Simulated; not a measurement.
# SiH+ (triplet): a spread of methods, bases and active spaces at distance Si1–H2 = 4.237 Å

What do other methods, bases and active spaces give for SiH+ (triplet) at this geometry, and how long do they take?

Computed with an electronic-structure code, Gaussian basis. Level: the settings change from run to run.

### 1 The system

The geometry derives from a PBE0/def2-TZVP stationary point (not a proven minimum). One bond is set to the value named and the two fragments are kept rigid.

2 atoms, charge 1, spin multiplicity 3.

Atoms are counted from 1 here; the program's logs count them from 0.

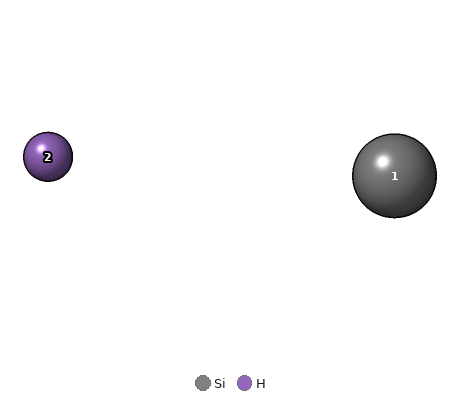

The geometry (silicon grey, hydrogen purple); atoms are numbered from 1 in the order of the file.

Geometry (Å):

```xyz
2
charge 1, multiplicity 3
Si    0.0000    0.0000    0.0000
H     0.0000    0.0000    4.2370
```

### 2 HF/def2-SVP

in.yaml reads:

```yaml
crystal:
  periodic: [false, false, false]
  atoms:
    - {symbol: Si, position_ang: [0.000000, 0.000000, 0.000000]}
    - {symbol: H, position_ang: [0.000000, 0.000000, 4.237000]}
basis:
  gaussian: {orbitals: def2-SVP}
total_charge: 1
magnetization: {spin_polarized: true, initial_magnetization: 2}
hamiltonian: {xc: hf}
accuracy: high
output: {orbitals: {seedname: orbitals}}
```

Command:

```console
> dft run in.yaml --threads 1 --pin off --events-out ev --progress --plain --max-ram 2393MiB
```

What it wrote:

```text
Functional definition: HF
  name "HF"
  cite "Fock, Z. Phys. 61, 126 (1930) doi:10.1007/BF01340294"
  parent pbe
  exchange = exact_x
  correlation = 0
296 factors; integrals over basis functions are off by at most 3.9e-9 eV
mean field evaluation 1: about -7862.9269 eV, gradient 4.9e0 eV
mean field evaluation 2: about -7862.9278 eV, gradient 4.9e0 eV
mean field evaluation 4: about -7863.3195 eV, gradient 1.9e-1 eV
mean field evaluation 8: about -7863.3201 eV, gradient 1.1e-4 eV
mean field evaluation 16: about -7863.3168 eV, gradient 7.5e-2 eV
mean field evaluation 32: about -7863.2106 eV, gradient 3.0e0 eV
mean field evaluation 64: about -7863.3116 eV, gradient 1.8e-2 eV
mean field -7863.32007253 eV, -288.9716827158 hartree, gradient 1.7e-8 eV, S^2 2.010915; 4 other end points of the search recorded, 0 dependent functions left out
reference -7863.32007253 eV, -288.9716827158 hartree; 8, 6 occupied and 15, 17 virtual orbitals, 296 factors
Total energy: -7863.32007253 eV, -288.9716827158 hartree
```

Wall time 0.27 s (1 thread of Intel Xeon Platinum 8259CL at 2.50GHz, shared host).

From the report: ⟨S²⟩ of the determinant 2.011 (pure triplet: 2.00).

### 3 BCCD(T) on ROHF/x2c-TZVPPall

in.yaml reads:

```yaml
crystal:
  periodic: [false, false, false]
  atoms:
    - {symbol: Si, position_ang: [0.000000, 0.000000, 0.000000]}
    - {symbol: H, position_ang: [0.000000, 0.000000, 4.237000]}
basis:
  gaussian: {orbitals: x2c-TZVPPall}
total_charge: 1
magnetization: {spin_polarized: false, initial_magnetization: 2}
correlation: {method: bccd_t, electrons: outside_noble_gas}
```

Launched as before.

What it wrote, shortened:

```text
Functional definition: HF
  name "HF"
  cite "Fock, Z. Phys. 61, 126 (1930) doi:10.1007/BF01340294"
  parent pbe
[...]
310 factors; integrals over basis functions are off by at most 4.4e-4 eV
[...]
mean field -7882.30639131 eV, -289.6694170616 hartree, gradient 1.8e-6 eV, S^2 2.000000; 9 other end points of the search recorded, 0 dependent functions left out
[...]
determinant -7882.30639131 eV, -289.6694170616 hartree, with singles and doubles -7884.06320127 eV, -289.7339786366 hartree
determinant -7882.29544023 eV, -289.6690146166 hartree, with singles and doubles -7884.05315200 eV, -289.7336093328 hartree
determinant -7882.30639131 eV, -289.6694170616 hartree, with singles and doubles -7884.01646761 eV, -289.7322612063 hartree
determinant -7882.29544023 eV, -289.6690146166 hartree, with singles and doubles -7884.00653494 eV, -289.7318961873 hartree
[...]
5 core orbitals not correlated: weight in the atoms' cores, before any rotation towards them, 1.000 or more for the frozen orbitals, at most 0.000 for the correlated occupied ones
reference -7882.30639131 eV, -289.6694170616 hartree; 3, 1 occupied and 48, 50 virtual orbitals, 310 factors
second order -1.17722039 eV of doubles, -0.07488133 eV of singles
cycle   1  -1.71336780 eV  change   -3.3e-3 eV  update   1.4e-3
[...]
cycle   6  -1.71244785 eV  change    6.6e-7 eV  update   1.5e-6
perturbative correction -0.03175558 eV, -0.0011669962 hartree
Total energy: -7884.05059475 eV, -289.7335153555 hartree
Relativity: scalar
```

Run time: 3.5 s. Hardware: 1 thread of Intel Xeon Platinum 8259CL at 2.50GHz, shared host.

From the report: correlation -1.7442 eV; largest double amplitude 0.10.

### 4 BCCD(T) on UHF/cc-pVTZ

in.yaml reads:

```yaml
crystal:
  periodic: [false, false, false]
  atoms:
    - {symbol: Si, position_ang: [0.000000, 0.000000, 0.000000]}
    - {symbol: H, position_ang: [0.000000, 0.000000, 4.237000]}
basis:
  gaussian: {orbitals: cc-pVTZ}
total_charge: 1
magnetization: {spin_polarized: true, initial_magnetization: 2}
correlation: {method: bccd_t, electrons: all, diis_vectors: 2}
```

The command is unchanged.

What it wrote, shortened:

```text
Functional definition: HF
  name "HF"
  cite "Fock, Z. Phys. 61, 126 (1930) doi:10.1007/BF01340294"
  parent pbe
[...]
270 factors; integrals over basis functions are off by at most 3.8e-4 eV
[...]
mean field -7866.15527741 eV, -289.0758745731 hartree, gradient 2.7e-6 eV, S^2 2.015693; 9 other end points of the search recorded, 0 dependent functions left out
determinant -7866.15527741 eV, -289.0758745731 hartree, with singles and doubles -7869.24597493 eV, -289.1894556120 hartree
determinant -7866.14457335 eV, -289.0754812062 hartree, with singles and doubles -7869.23170703 eV, -289.1889312765 hartree
determinant -7866.15527741 eV, -289.0758745731 hartree, with singles and doubles -7869.20462155 eV, -289.1879359035 hartree
determinant -7866.14457335 eV, -289.0754812062 hartree, with singles and doubles -7869.19480144 eV, -289.1875750213 hartree
reference -7866.15527741 eV, -289.0758745731 hartree; 8, 6 occupied and 40, 42 virtual orbitals, 270 factors
second order -2.58482569 eV of doubles, -0.00000000 eV of singles
cycle   1  -3.04638273 eV  change    3.0e-3 eV  update   1.1e-3
[...]
cycle   5  -3.04457783 eV  change   -1.0e-5 eV  update   7.4e-6
perturbative correction -0.06614558 eV, -0.0024308051 hartree
Total energy: -7869.26600081 eV, -289.1901915498 hartree
```

It took 7.5 s on 1 thread of Intel Xeon Platinum 8259CL at 2.50GHz, shared host.

From the report: ⟨S²⟩ of the determinant 2.016 (pure triplet: 2.00); correlation -3.1107 eV; largest double amplitude 0.10.

### 5 CASSCF(2,9)/def2-TZVP

in.yaml reads:

```yaml
crystal:
  periodic: [false, false, false]
  atoms:
    - {symbol: Si, position_ang: [0.000000, 0.000000, 0.000000]}
    - {symbol: H, position_ang: [0.000000, 0.000000, 4.237000]}
basis:
  gaussian: {orbitals: def2-TZVP}
total_charge: 1
magnetization: {spin_polarized: false, initial_magnetization: 2}
correlation: {active_space: {window: {electrons: 2, orbitals: 9}}}
output: {forces: true}
```

Launched as before.

What it wrote, shortened:

```text
Functional definition: HF
  name "HF"
  cite "Fock, Z. Phys. 61, 126 (1930) doi:10.1007/BF01340294"
  parent pbe
[...]
265 factors; integrals over basis functions are off by at most 3.2e-4 eV
[...]
mean field -7865.86621806 eV, -289.0652518382 hartree, gradient 1.2e-6 eV, S^2 2.000000; 8 other end points of the search recorded, 0 dependent functions left out
reference -7865.86621806 eV, -289.0652518382 hartree; 8, 6 occupied and 35, 37 virtual orbitals, 265 factors
state -7865.86676876 eV, -289.0652720759 hartree
[...]
Total energy: -7865.86676876 eV, -289.0652720759 hartree
Atom 0 at     0.000000     0.000000     0.000000 Å, force    -0.000000     0.000000     0.013440 eV/Å
Atom 1 at     0.000000     0.000000     4.237000 Å, force     0.000000    -0.000000    -0.013440 eV/Å
Dipole moment:     0.000000    -0.000000    -0.267603 e Å
```

It took 18 s on 1 thread of Intel Xeon Platinum 8259CL at 2.50GHz, shared host.

From the report: 81 determinants; active occupations 1.00, 1.00, 0.00, 0.00, 0.00, 0.00, 0.00, 0.00, 0.00.

### 6 NEVPT2(2,8)/6-31++G**

in.yaml reads:

```yaml
crystal:
  periodic: [false, false, false]
  atoms:
    - {symbol: Si, position_ang: [0.000000, 0.000000, 0.000000]}
    - {symbol: H, position_ang: [0.000000, 0.000000, 4.237000]}
basis:
  gaussian: {orbitals: "6-31++G**"}
total_charge: 1
magnetization: {spin_polarized: false, initial_magnetization: 2}
correlation: {method: sc_nevpt2, electrons: outside_noble_gas, active_space: {window: {electrons: 2, orbitals: 8}, states: [{multiplicity: 3, weights: [0.5, 1]}], root: 1}}
scf: {lower_state_search: off}
```

Same command.

What it wrote, shortened:

```text
Functional definition: HF
  name "HF"
  cite "Fock, Z. Phys. 61, 126 (1930) doi:10.1007/BF01340294"
  parent pbe
[...]
391 factors; integrals over basis functions are off by at most 2.1e-7 eV
[...]
mean field -7865.37555945 eV, -289.0472204666 hartree, gradient 5.5e-6 eV, S^2 2.000000; 0 other end points of the search recorded, 0 dependent functions left out
reference -7865.37555945 eV, -289.0472204666 hartree; 8, 6 occupied and 21, 23 virtual orbitals, 391 factors
state -7865.37516045 eV, -289.0472058036 hartree
state -7865.37507578 eV, -289.0472026922 hartree
state -7865.37516045 eV, -289.0472058036 hartree; corrected -7866.34259885 eV, -289.0827585092 hartree
state -7865.37507578 eV, -289.0472026922 hartree; corrected -7866.33849277 eV, -289.0826076136 hartree
an earlier search ended where averaged states of different weights were degenerate, so these states were given the mean of their weights and the orbitals were optimised with it; in the result, neighbours among these states lie up to 8.5e-5 eV apart
WARN: 5 active orbitals are nearly empty or full. The corrections depend on them more than the energy does, and are more stable in an active space without them
Total energy: -7866.33849277 eV, -289.0826076136 hartree
Checks for a lower state left out: stability, starts, cluster_reference, orbital_swaps, neighbouring_geometries, increment
```

Run time: 17 s. Hardware: 1 thread of Intel Xeon Platinum 8259CL at 2.50GHz, shared host.

From the report: 30 determinants; active occupations (of the averaged states) 1.00, 0.50, 0.50, 0.00, 0.00, 0.00, 0.00, 0.00. The report marks this result as in doubt.

### 7 All runs side by side

 † marks a result that the program doubts.

| level | correlated | functions | energy (eV) | time |
| --- | --- | --- | --- | --- |
| HF/def2-SVP |  | 23 | -7863.3201 | 0.27 s |
| BCCD(T) on ROHF/x2c-TZVPPall | outside noble gas | 56 | -7884.0506 | 3.5 s |
| BCCD(T) on UHF/cc-pVTZ | all | 48 | -7869.2660 | 7.5 s |
| CASSCF(2,9)/def2-TZVP |  | 43 | -7865.8668 | 18 s |
| NEVPT2(2,8)/6-31++G** (excited root 1 of an average) † | outside noble gas | 29 | -7866.3385 | 17 s |

### 8 Summary of results

```
quantity                        value
    runs                            5
quickest          HF/def2-SVP, 0.27 s
 slowest  CASSCF(2,9)/def2-TZVP, 18 s
```

Total energies in different bases, with other cores or another treatment of relativity can't be set against each other. CASSCF(2,9)/def2-TZVP took 69 times as long as HF/def2-SVP; the jobs differ in more than the method.
